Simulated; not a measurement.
# GaN (F-43m): C_N, q = +1

Aim: the structure, spin and electronic states of C_N in GaN (F-43m) with charge +1. The model is a cell of 54 host atoms with 1 N taken out and 1 C put in.

Calculated with an electronic-structure code; plane-wave PAW DFT, r2SCAN; relaxation and single points of a defect supercell at fixed charge in a uniform background.

## Step 1: The starting structure

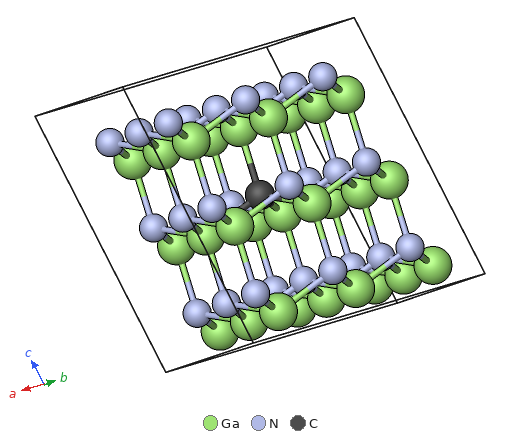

Start, viewed slightly off an axis; gallium green, nitrogen light blue, carbon dark grey.

The cell holds 54 atoms: 27 Ga, 26 N and 1 C. Its edges and angles: a = 9.542 Å, b = 9.542 Å, c = 9.542 Å, α = 60.0°, β = 60.0°, γ = 60.0°. It derives from GaN (space group F-43m). Nearest the centre at fractional (0.417, 0.417, 0.417): C28 at 0.00 Å, Ga29 at 1.95 Å, Ga45 at 1.95 Å, Ga33 at 1.95 Å, Ga27 at 1.95 Å, N46 at 3.18 Å, N34 at 3.18 Å, N16 at 3.18 Å. The cell carries charge +1.

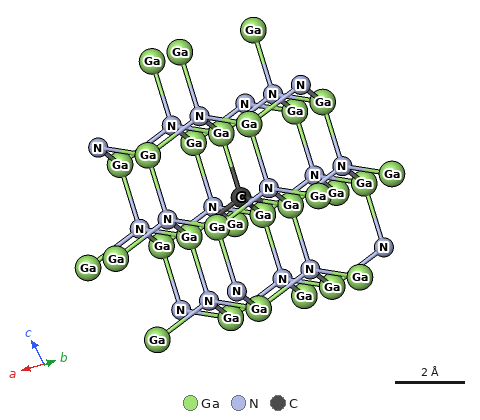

The atoms within 5 Å of the centre.

As a file:

```xyz
54
Lattice="0.0000 6.7473 6.7473 6.7473 0.0000 6.7473 6.7473 6.7473 0.0000" Properties=species:S:1:pos:R:3 pbc="T T T"
Ga    0.0000    0.0000    0.0000
N     1.1245    1.1245    1.1245
Ga    2.2491    2.2491    0.0000
N     3.3736    3.3736    1.1245
Ga    4.4982    4.4982    0.0000
N     5.6227    5.6227    1.1245
Ga    2.2491    0.0000    2.2491
N     3.3736    1.1245    3.3736
Ga    4.4982    2.2491    2.2491
N     5.6227    3.3736    3.3736
Ga    6.7473    4.4982    2.2491
N     7.8718    5.6227    3.3736
Ga    4.4982    0.0000    4.4982
N     5.6227    1.1245    5.6227
Ga    6.7473    2.2491    4.4982
N     7.8718    3.3736    5.6227
Ga    8.9964    4.4982    4.4982
N    10.1209    5.6227    5.6227
Ga    0.0000    2.2491    2.2491
N     1.1245    3.3736    3.3736
Ga    2.2491    4.4982    2.2491
N     3.3736    5.6227    3.3736
Ga    4.4982    6.7473    2.2491
N     5.6227    7.8718    3.3736
Ga    2.2491    2.2491    4.4982
N     3.3736    3.3736    5.6227
Ga    4.4982    4.4982    4.4982
C     5.6227    5.6227    5.6227
Ga    6.7473    6.7473    4.4982
N     7.8718    7.8718    5.6227
Ga    4.4982    2.2491    6.7473
N     5.6227    3.3736    7.8718
Ga    6.7473    4.4982    6.7473
N     7.8718    5.6227    7.8718
Ga    8.9964    6.7473    6.7473
N    10.1209    7.8718    7.8718
Ga    0.0000    4.4982    4.4982
N     1.1245    5.6227    5.6227
Ga    2.2491    6.7473    4.4982
N     3.3736    7.8718    5.6227
Ga    4.4982    8.9964    4.4982
N     5.6227   10.1209    5.6227
Ga    2.2491    4.4982    6.7473
N     3.3736    5.6227    7.8718
Ga    4.4982    6.7473    6.7473
N     5.6227    7.8718    7.8718
Ga    6.7473    8.9964    6.7473
N     7.8718   10.1209    7.8718
Ga    4.4982    4.4982    8.9964
N     5.6227    5.6227   10.1209
Ga    6.7473    6.7473    8.9964
N     7.8718    7.8718   10.1209
Ga    8.9964    8.9964    8.9964
N    10.1209   10.1209   10.1209
```

Screening for the image-charge correction: ε∞ = 6.00, ε0 = 10.56, computed on the host (DFPT, PBEsol, on the r2SCAN cell), and a cell off the functional's own equilibrium shifts the ionic part.

The cell's shortest repeat is 9.5 Å.

## Step 2: Relaxation, r2SCAN

Each atom starts 0.05 Å or so off its site in a random direction: a symmetric start keeps its symmetry, and would miss off-centre moves and Jahn–Teller distortions. Forces are taken on a 2×2×2 shifted mesh. The cell holds 1 electron fewer than the neutral one, with a uniform background that keeps it neutral on the whole.

A first try with fixed occupations did not converge (104 cycles in all, 8 min). This run has a Fermi–Dirac width of 0.01 eV.

The input, qp1.relax_smeared/input.yaml:

```yaml
crystal:
  lattice:
    - [0.0, 6.74729083, 6.74729083]
    - [6.74729083, 0.0, 6.74729083]
    - [6.74729083, 6.74729083, 0.0]
  atoms:
    - { symbol: Ga, position: [0.0, 0.0, 0.0] }
    - { symbol: "N", position: [0.08333333, 0.08333333, 0.08333333] }
    - { symbol: Ga, position: [0.0, 0.0, 0.33333333] }
    - { symbol: "N", position: [0.08333333, 0.08333333, 0.41666667] }
    - { symbol: Ga, position: [0.0, 0.0, 0.66666667] }
    - { symbol: "N", position: [0.08333333, 0.08333333, 0.75] }
    - { symbol: Ga, position: [0.0, 0.33333333, 0.0] }
    - { symbol: "N", position: [0.08333333, 0.41666667, 0.08333333] }
    - { symbol: Ga, position: [0.0, 0.33333333, 0.33333333] }
    - { symbol: "N", position: [0.08333333, 0.41666667, 0.41666667] }
    - { symbol: Ga, position: [0.0, 0.33333333, 0.66666667] }
    - { symbol: "N", position: [0.08333333, 0.41666667, 0.75] }
    - { symbol: Ga, position: [0.0, 0.66666667, 0.0] }
    - { symbol: "N", position: [0.08333333, 0.75, 0.08333333] }
    - { symbol: Ga, position: [0.0, 0.66666667, 0.33333333] }
    - { symbol: "N", position: [0.08333333, 0.75, 0.41666667] }
    - { symbol: Ga, position: [0.0, 0.66666667, 0.66666667] }
    - { symbol: "N", position: [0.08333333, 0.75, 0.75] }
    - { symbol: Ga, position: [0.33333333, 0.0, 0.0] }
    - { symbol: "N", position: [0.41666667, 0.08333333, 0.08333333] }
    - { symbol: Ga, position: [0.33333333, 0.0, 0.33333333] }
    - { symbol: "N", position: [0.41666667, 0.08333333, 0.41666667] }
    - { symbol: Ga, position: [0.33333333, 0.0, 0.66666667] }
    - { symbol: "N", position: [0.41666667, 0.08333333, 0.75] }
    - { symbol: Ga, position: [0.33333333, 0.33333333, 0.0] }
    - { symbol: "N", position: [0.41666667, 0.41666667, 0.08333333] }
    - { symbol: Ga, position: [0.33333333, 0.33333333, 0.33333333] }
    - { symbol: C, position: [0.41666667, 0.41666667, 0.41666667] }
    - { symbol: Ga, position: [0.33333333, 0.33333333, 0.66666667] }
    - { symbol: "N", position: [0.41666667, 0.41666667, 0.75] }
    - { symbol: Ga, position: [0.33333333, 0.66666667, 0.0] }
    - { symbol: "N", position: [0.41666667, 0.75, 0.08333333] }
    - { symbol: Ga, position: [0.33333333, 0.66666667, 0.33333333] }
    - { symbol: "N", position: [0.41666667, 0.75, 0.41666667] }
    - { symbol: Ga, position: [0.33333333, 0.66666667, 0.66666667] }
    - { symbol: "N", position: [0.41666667, 0.75, 0.75] }
    - { symbol: Ga, position: [0.66666667, 0.0, 0.0] }
    - { symbol: "N", position: [0.75, 0.08333333, 0.08333333] }
    - { symbol: Ga, position: [0.66666667, 0.0, 0.33333333] }
    - { symbol: "N", position: [0.75, 0.08333333, 0.41666667] }
    - { symbol: Ga, position: [0.66666667, 0.0, 0.66666667] }
    - { symbol: "N", position: [0.75, 0.08333333, 0.75] }
    - { symbol: Ga, position: [0.66666667, 0.33333333, 0.0] }
    - { symbol: "N", position: [0.75, 0.41666667, 0.08333333] }
    - { symbol: Ga, position: [0.66666667, 0.33333333, 0.33333333] }
    - { symbol: "N", position: [0.75, 0.41666667, 0.41666667] }
    - { symbol: Ga, position: [0.66666667, 0.33333333, 0.66666667] }
    - { symbol: "N", position: [0.75, 0.41666667, 0.75] }
    - { symbol: Ga, position: [0.66666667, 0.66666667, 0.0] }
    - { symbol: "N", position: [0.75, 0.75, 0.08333333] }
    - { symbol: Ga, position: [0.66666667, 0.66666667, 0.33333333] }
    - { symbol: "N", position: [0.75, 0.75, 0.41666667] }
    - { symbol: Ga, position: [0.66666667, 0.66666667, 0.66666667] }
    - { symbol: "N", position: [0.75, 0.75, 0.75] }
  host:
    repeats: [3, 3, 3]
    atoms:
      - { symbol: Ga, position: [0.0, 0.0, 0.0] }
      - { symbol: "N", position: [0.25, 0.25, 0.25] }
total_charge: 1
basis:
  ecutwfc: 500
  xc_grid: 2
hamiltonian:
  xc: r2scan
  pseudopotentials: { kind: paw, paw: { folder: soft_1 } }
kpoints:
  mp_grid: { grid: [2, 2, 2], shift: [0.5, 0.5, 0.5] }
scf:
  occupations: { method: fermi_dirac, width: 0.01 }
  max_iter: 60
output:
  forces: true
  charged_corrections:
    epsilon: 6.0
    static_epsilon: 10.56
    defect_position: [0.416667, 0.416667, 0.416667]
relax:
  f_tol: 0.02
  max_steps: 80
  random_displacement: { amplitude: 0.05, seed: 6413 }
checkpoint:
  write: "../qp1.relax_smeared.run"
  compress: false
  write_wavefunctions: true
  write_every: 100000
```

Started as:

```bash
> dft run input.yaml --threads 4 --pin off --max-ram 15073MiB --backend cpu --events-out ev --progress --plain --runs-dir out
```

Numbers of over 12 decimals in the logs are rounded to 6 here.

What it wrote:

```text
[... repeated set-up lines and file paths are left out, and long positions are rounded to six places ...]
Engine: dft, aarch64-unknown-linux-gnu
Pseudopotentials: kind: paw
Pseudopotential: Ga, paw, valence charge 13, recommended cutoff 500 eV (meta_gga), soft_1/Ga.paw
Pseudopotential: N, paw, valence charge 5, recommended cutoff 500 eV (meta_gga), soft_1/N.paw
Pseudopotential: C, paw, valence charge 4, recommended cutoff 500 eV (meta_gga), soft_1/C.paw
Functional definition: r2SCAN
  parameter k0 = 0.174
  parameter k1 = 0.065
  parameter a1 = 4.9479
  exchange = r2scan_x(k0 = k0, k1 = k1, a1 = a1)
  correlation = r2scan_c
Crystal: 54 atoms, lattice volume = 614.353 Å³
Basis set: ecut = 500 eV, 15593 PW (Γ), exchange–correlation on 144×144×144 points (8 copies of the dense FFT grid, shifted against one another)
Bands: 296, of which v1, the nominal top of the filled ones, is band 242 counted from 1 (241 counted from 0)
Symmetry: 1 space group operations
k-points: 4 of 8 (time reversal used)
Non-local potential: Ga, projectors of the file, l = 0: 2, l = 1: 2, l = 2: 3, l = 3: 1
Non-local potential: N, projectors of the file, l = 0: 2, l = 1: 2, l = 2: 1
Non-local potential: C, projectors of the file, l = 0: 2, l = 1: 2, l = 2: 1
PAW form: soft (Blöchl's): semilocal exchange-correlation on the pseudo side does not see the compensation charge
PAW frozen core: Ga, regenerated for the run's functional (the file was generated under x = pbe(κ = 0.804, μ = 0.219515), c = pbe(β = 0.066725))
PAW frozen core: N, regenerated for the run's functional (the file was generated under x = pbe(κ = 0.804, μ = 0.219515), c = pbe(β = 0.066725))
PAW frozen core: C, regenerated for the run's functional (the file was generated under x = pbe(κ = 0.804, μ = 0.219515), c = pbe(β = 0.066725))
PAW one-centre angular grid: Ga, 590 points (default); XC on 160 Gauss nodes
PAW one-centre angular grid: N, 302 points (default); XC on 160 Gauss nodes
PAW one-centre angular grid: C, 302 points (default); XC on 219 of its mesh's 2255 points in the sphere
Initial density: superposition of atomic densities (chi_scale 0.1, normalization cell, long waves kept (reshape's long-wave potential 0.16 eV rms))
Initial wavefunctions: pseudopotential atomic-orbital guess
Functional: x = r2scan, c = r2scan; τ floored in thin density (d = 2e-4 eV/Å³)
SCF iter   1: F=—  HF=-112649.001633 eV  |F-HF|=—  |Δ(HF+E_count)|=         —  Δρ=1.20e-1  dr2=7.36e1  dr2_τ=7.35e0  ethr=3.10e-3  ⟨swp⟩=5.0  Hψ=3732  notcnv=0  defer=10
preconditioner: auto → Resta (q_TF=auto, 2.622 Å⁻¹)  ε∞=4.4  [insulator: Δε(μ)=0.085 eV  Ē_g=17.841 eV  σ=0.010 eV  W_gap=0.51  n_scr=168 (ndim 8)  ℏωp=33.0 eV  f_vac=0.000  D(μ)=31.54/eV (n_scr^D=282)  ε∞_Penn≈4.4]
SCF iter   2: F=—  HF=-112632.919082 eV  |F-HF|=—  |Δ(HF+E_count)|=    1.61e1  Δρ=5.31e-2  dr2=1.02e1  dr2_τ=9.92e-1  ethr=3.10e-3  ⟨swp⟩=3.0  Hψ=2377  notcnv=0  defer=191
SCF iter   3: F=—  HF=-112633.617429 eV  |F-HF|=—  |Δ(HF+E_count)|=   6.98e-1  Δρ=2.10e-2  dr2=2.94e0  dr2_τ=2.23e-1  ethr=2.11e-3  ⟨swp⟩=2.0  Hψ=1186  notcnv=0  defer=191
SCF iter   4: F=—  HF=-112633.604978 eV  |F-HF|=—  |Δ(HF+E_count)|=   1.25e-2  Δρ=1.21e-2  dr2=1.77e0  dr2_τ=1.42e-1  ethr=6.08e-4  ⟨swp⟩=3.2  Hψ=1907  notcnv=0  defer=191
SCF iter   5: F=—  HF=-112633.396178 eV  |F-HF|=—  |Δ(HF+E_count)|=   2.09e-1  Δρ=3.84e-3  dr2=6.51e-2  dr2_τ=3.80e-3  ethr=3.66e-4  ⟨swp⟩=3.0  Hψ=1397  notcnv=0  defer=191
SCF iter   6: F=—  HF=-112633.427157 eV  |F-HF|=—  |Δ(HF+E_count)|=   3.10e-2  Δρ=2.59e-3  dr2=4.59e-2  dr2_τ=4.44e-3  ethr=1.35e-5  ⟨swp⟩=3.0  Hψ=1995  notcnv=0  defer=191
SCF iter   7: F=—  HF=-112633.424829 eV  |F-HF|=—  |Δ(HF+E_count)|=   2.33e-3  Δρ=1.11e-3  dr2=1.09e-2  dr2_τ=9.97e-4  ethr=9.48e-6  ⟨swp⟩=3.0  Hψ=1901  notcnv=0  defer=191
SCF iter   8: F=—  HF=-112633.423664 eV  |F-HF|=—  |Δ(HF+E_count)|=   1.16e-3  Δρ=4.90e-4  dr2=2.24e-3  dr2_τ=8.59e-5  ethr=2.25e-6  ⟨swp⟩=2.0  Hψ=1951  notcnv=0  defer=191
SCF iter   9: F=—  HF=-112633.423557 eV  |F-HF|=—  |Δ(HF+E_count)|=   1.07e-4  Δρ=1.26e-4  dr2=8.11e-5  dr2_τ=6.13e-6  ethr=4.62e-7  ⟨swp⟩=2.0  Hψ=1207  notcnv=0  defer=191
SCF iter  10: F=—  HF=-112633.423607 eV  |F-HF|=—  |Δ(HF+E_count)|=   5.02e-5  Δρ=5.99e-5  dr2=2.34e-5  dr2_τ=2.88e-6  ethr=1.68e-8  ⟨swp⟩=2.0  Hψ=1962  notcnv=0  defer=191
SCF iter  11: F=-112633.423605 eV  HF=-112633.423607 eV  |F-HF|=2.12e-6  |Δ(HF+E_count)|=   2.89e-7  Δρ=2.54e-5  dr2=4.05e-6  dr2_τ=3.72e-7  ethr=2.07e-9  ⟨swp⟩=3.0  Hψ=3138  notcnv=0
SCF 1 converged in 11 iterations: F = -112633.423605 eV  dr2 = 4.05e-6
  greatest PAW one-centre occupation: 0.994 electrons in one spin orbital (limit 2), on the Ga atom at site 16 (counted from 0), in its partial waves of l = 2
relax step   1: F+E_penalty+E_count = -112633.42360484 eV  Δ(F+E_penalty+E_count) = +0.000e0 eV  max|allowed force component| = 1.592e0 eV/Å  Δτ_max = 0.0000 Å  (11 SCF iters, dr2 threshold 1.00e-5 eV, accepted)
[... the SCF cycles and remarks between the steps are left out from here to the last step ...]
relax step   2: F+E_penalty+E_count = -112634.34068567 eV  Δ(F+E_penalty+E_count) = -9.171e-1 eV  max|allowed force component| = 9.358e-1 eV/Å  Δτ_max = 0.0511 Å  (7 SCF iters, dr2 threshold 1.00e-4 eV, accepted)
relax step   3: F+E_penalty+E_count = -112634.40860744 eV  Δ(F+E_penalty+E_count) = -6.792e-2 eV  max|allowed force component| = 2.045e0 eV/Å  Δτ_max = 0.1500 Å  (9 SCF iters, dr2 threshold 5.47e-5 eV, accepted)
relax step   4: F+E_penalty+E_count = -112634.65819635 eV  Δ(F+E_penalty+E_count) = -2.496e-1 eV  max|allowed force component| = 1.890e-1 eV/Å  Δτ_max = 0.1249 Å  (8 SCF iters, dr2 threshold 1.00e-4 eV, accepted)
relax step   5: F+E_penalty+E_count = -112634.65797425 eV  Δ(F+E_penalty+E_count) = +2.221e-4 eV  max|allowed force component| = 2.893e-1 eV/Å  Δτ_max = 0.0228 Å  (8 SCF iters, dr2 threshold 2.23e-6 eV, rejected (line search))
relax step   6: F+E_penalty+E_count = -112634.66622279 eV  Δ(F+E_penalty+E_count) = -8.026e-3 eV  max|allowed force component| = 2.324e-2 eV/Å  Δτ_max = 0.0112 Å  (9 SCF iters, accepted)
SCF iter   1: F=—  HF=-112634.666460 eV  |F-HF|=—  |Δ(HF+E_count)|=         —  Δρ=5.34e-4  dr2=1.71e-3  dr2_τ=5.12e-4  ethr=3.14e-6  ⟨swp⟩=4.0  Hψ=2283  notcnv=0  defer=189
SCF iter   2: F=—  HF=-112634.666580 eV  |F-HF|=—  |Δ(HF+E_count)|=   1.20e-4  Δρ=3.68e-4  dr2=1.09e-3  dr2_τ=1.28e-4  ethr=3.53e-7  ⟨swp⟩=2.0  Hψ=1604  notcnv=0  defer=189
SCF iter   3: F=—  HF=-112634.666485 eV  |F-HF|=—  |Δ(HF+E_count)|=   9.50e-5  Δρ=1.49e-4  dr2=7.23e-5  dr2_τ=3.66e-6  ethr=2.25e-7  ⟨swp⟩=2.0  Hψ=1188  notcnv=0  defer=189
SCF iter   4: F=—  HF=-112634.666434 eV  |F-HF|=—  |Δ(HF+E_count)|=   5.16e-5  Δρ=2.85e-5  dr2=4.61e-6  dr2_τ=3.58e-7  ethr=1.49e-8  ⟨swp⟩=2.0  Hψ=1872  notcnv=0  defer=189
SCF iter   5: F=—  HF=-112634.666435 eV  |F-HF|=—  |Δ(HF+E_count)|=   1.32e-6  Δρ=1.51e-5  dr2=2.57e-6  dr2_τ=1.88e-7  ethr=9.52e-10  ⟨swp⟩=2.0  Hψ=1929  notcnv=0  defer=189
SCF iter   6: F=—  HF=-112634.666435 eV  |F-HF|=—  |Δ(HF+E_count)|=   6.23e-8  Δρ=7.42e-6  dr2=3.79e-7  dr2_τ=2.67e-8  ethr=5.31e-10  ⟨swp⟩=2.0  Hψ=1321  notcnv=0  defer=189
SCF iter   7: F=—  HF=-112634.666435 eV  |F-HF|=—  |Δ(HF+E_count)|=   8.93e-9  Δρ=3.63e-6  dr2=1.08e-7  dr2_τ=8.93e-9  ethr=2.07e-11  ⟨swp⟩=3.0  Hψ=3140  notcnv=0
SCF iter   8: F=-112634.666435 eV  HF=-112634.666435 eV  |F-HF|=1.24e-9  |Δ(HF+E_count)|=   5.34e-9  Δρ=1.10e-6  dr2=8.76e-9  dr2_τ=1.05e-9  ethr=2.07e-11  ⟨swp⟩=3.0  Hψ=3103  notcnv=0
SCF 7 converged in 8 iterations: F = -112634.666435 eV  dr2 = 8.76e-9
relax step   7: F+E_penalty+E_count = -112634.66643500 eV  Δ(F+E_penalty+E_count) = -2.122e-4 eV  max|allowed force component| = 1.130e-2 eV/Å  Δτ_max = 0.0025 Å  (8 SCF iters, accepted)
NSCF: frozen V_eff on 4 k-points
the band table was solved once a step of the walk had ended and its energy, with any forces and stress, was formed, with the checks that follow a solve (4238 applications of the Hamiltonian). They found nothing against the state; [...]
iter 1 solved again at ethr=1.84e-12 eV; its pass at ethr=3.10e-3 eV (dr2=8.89e-9 eV) is discarded
SCF iter   1: F=—  HF=-112634.666435 eV  |F-HF|=—  |Δ(HF+E_count)|=         —  Δρ=1.10e-6  dr2=8.77e-9  dr2_τ=1.05e-9  ethr=1.84e-12  ⟨swp⟩=2.0  Hψ=3927  notcnv=0
SCF iter   2: F=-112634.666435 eV  HF=-112634.666435 eV  |F-HF|=1.62e-9  |Δ(HF+E_count)|=   4.54e-9  Δρ=8.92e-7  dr2=6.03e-9  dr2_τ=5.83e-10  ethr=1.81e-12  ⟨swp⟩=3.0  Hψ=2297  notcnv=0
SCF 8 converged in 2 iterations: F = -112634.666435 eV  dr2 = 6.03e-9
NSCF: frozen V_eff on 4 k-points
the band table was solved once a step of the walk had ended and its energy, with any forces and stress, was formed, with the checks that follow a solve (3556 applications of the Hamiltonian). They found nothing against the state; [...]
SCF converged after 2 iterations
Free energy (F): -112634.666435 eV
Harris-Foulkes:  -112634.666435 eV  (|F-HF|=1.62e-9)
Internal energy: -112634.656896 eV  (E = F + TS)
E sigma→0 (E₀):  -112634.661665 eV
Entropy (-TS):   -0.009539 eV (-0.177 meV/atom)
Fermi energy:    9.406369 eV
--- Per-component energies (eV) ---
  E_band       = -420.871034
  E_kinetic    = 6432.775776
  E_local      = -38082.681847  (includes V_loc(G=0)·N_el)
  E_nonlocal   = -1447.168097
  E_hartree    = 24198.691183
  E_xc         = -3105.117337
  E_vxc        = -3746.412113  (∫ρ·V_xc dr)
  E_paw        = -57780.714161  (= ΣΔE_a)
  E_vpaw       = -12178.933646  (= ΣTr[D̂ρ^β])
  E_aug_tail   = 0.000467  (compensation charges beyond the density's cutoff)
  E_vtau       = 204.165757  (kinetic-family band-sum trace: ∫τ·v_τ [+ j·A + Jᵃ·Aᵃ] dr)
  E_ewald      = -42832.016657
  E_core_change = -18.426223  (= ΣΔE_core)
  E_smearing   = -0.009539  (= −TS)
  E_closure    = -0.000000  (closes the sum)
  E_deformation_potential = 18.107673  (in the stress; not in F)
  Σ components = -112634.666435   (vs F -112634.666435, Δ=0.00e0)
--- Forces (eV/Å), atoms counted from 1 ---
  atom   1  Ga     0.00009689     0.00068261    -0.00032154
  atom   2  N     -0.00052944    -0.00044406    -0.00037638
  [... 9 atoms left out ...]
  atom  12  N      0.00005768     0.00173342    -0.00171020
  [... 3 atoms left out ...]
  atom  16  N     -0.00073945    -0.00099899     0.00090701
  [... 10 atoms left out ...]
  atom  27  Ga     0.00245986     0.00464412     0.00846890
  atom  28  C     -0.00981235     0.00190892    -0.00518577
  atom  29  Ga     0.01071120    -0.00392597     0.00772110
  atom  30  N     -0.00224153    -0.00151600    -0.00334738
  [... 2 atoms left out ...]
  atom  33  Ga     0.01129801     0.00426820     0.00156143
  atom  34  N     -0.00309242    -0.00135200    -0.00384300
  [... 10 atoms left out ...]
  atom  45  Ga     0.00085761    -0.00436129    -0.00133136
  atom  46  N      0.00208961     0.00002394    -0.00080064
  [... 8 atoms left out ...]
  max |Σ_I F_I| component: 4.78e-3 eV/Å
--- Charged-cell corrections in eV (Makov–Payne, q = +1.000 e, ε = 10.560) ---
  F (periodic)     = -112634.666435  (uncorrected; the corrections below are reported, never added to it)
  E_corr1          = +0.231646  (monopole, q²α_M/2εL)
  F Makov-Payne    = -112634.434789  (F + E_corr1; no measured alignment; for a localised charge, not one spread in a band: unchecked)
  no potential alignment in this run, which stands beside a crystal: run the host's input off dft write-host-input, and read the two finished runs by dft place-levels (neither reads a slab, a wire or a sheet, whose cell leaves a vacuum)
--- Band table (eV) ---
  k-point 0: bands = ["-7.2735", "-6.8081", "-6.6239", "-6.6237", [... 288 left out ...] "18.7594", "18.7603", "18.9524", "19.1081"]
  k-point 1: bands = ["-7.0923", "-6.9317", "-6.7835", "-6.7001", [... 288 left out ...] "18.4815", "18.5622", "18.5806", "19.1742"]
  [... further k-points left out ...]
--- Relaxed structure (7 steps of the walk, 6 accepted, 0 SCFs on fresh bases) ---
  F+E_penalty+E_count = -112634.66643500 eV   max|allowed force component| = 1.130e-2 eV/Å
  atoms:
    - { symbol: Ga, position: [0.000367, -0.000152, -0.000613] }
    - { symbol: N, position: [0.083755, 0.083245, 0.082790] }
    [... 9 atoms left out ...]
    - { symbol: N, position: [0.083081, 0.417019, 0.750042] }
    [... 3 atoms left out ...]
    - { symbol: N, position: [0.083049, 0.750530, 0.416566] }
    [... 10 atoms left out ...]
    - { symbol: Ga, position: [0.333254, 0.332808, 0.332382] }
    - { symbol: C, position: [0.415935, 0.415604, 0.415043] }
    - { symbol: Ga, position: [0.334345, 0.333439, 0.669651] }
    - { symbol: N, position: [0.417533, 0.416945, 0.751070] }
    [... 2 atoms left out ...]
    - { symbol: Ga, position: [0.334298, 0.670088, 0.333031] }
    - { symbol: N, position: [0.417513, 0.751560, 0.416479] }
    [... 10 atoms left out ...]
    - { symbol: Ga, position: [0.670650, 0.333671, 0.333297] }
    - { symbol: N, position: [0.752055, 0.417006, 0.416554] }
    [... 8 atoms left out ...]
```

It took 7.3 min on 4 threads of Arm Neoverse V1, shared host; peak memory 5.2 GiB; 29 min of CPU time.

(Continued in part 2 of 2.)

[Logs are printed without paths, hosts, clocks, repeated set-up lines and the standing remarks that a program may print on its own settings, such as how far it seeks lower states.]

[Hosts, paths, dates, database ids (printed as entryN), source tags and the programs' standing remarks are cut or masked in the printed files.]

[A defect's name tells the site on which it was built; relaxed atoms can leave that site.]

[For some hosts the program warned that the k-mesh of the response run may be too coarse for force constants and the static dielectric constant; such warnings are not shown here.]
